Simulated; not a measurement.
# Magnetic order in a calculation of CoPd₃

CoPd₃, hexagonal, space group P6₃/mmc (No. 194). Collinear spins, PBEsol. Arrows show the moments; their direction in space is only a way to draw them. Other atoms are drawn small. Thin lines mark a cell that repeats in the calculation.

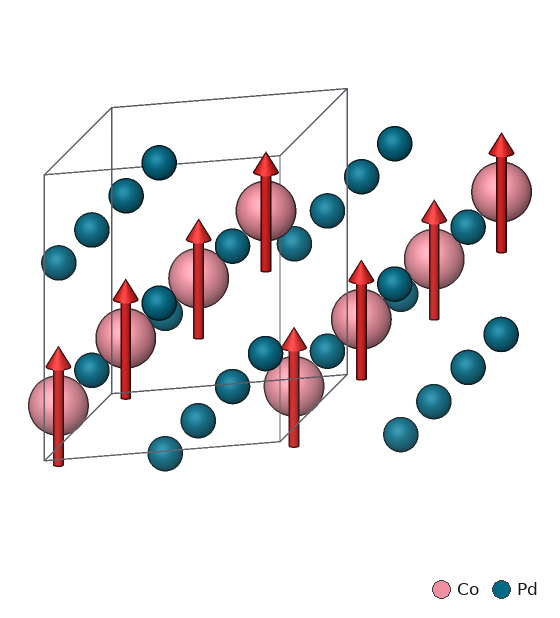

The Co atoms carry 2.18 μB each, as the program attributes them to the atoms. Weaker moments, up to 0.37 μB on Pd, have no arrow. All Co moments point the same way: the order is ferromagnetic. One run doesn't tell whether another order has a lower energy.

Run time: 3.8 min on 4 threads of Arm Neoverse V1, shared host (SCF and magnetic anisotropy, from a saved state, PBEsol, spin-polarised, CoPd3, 8 atoms, k-mesh 10×10×10, cutoff 420 eV). The earlier runs whose files it reads are not counted.
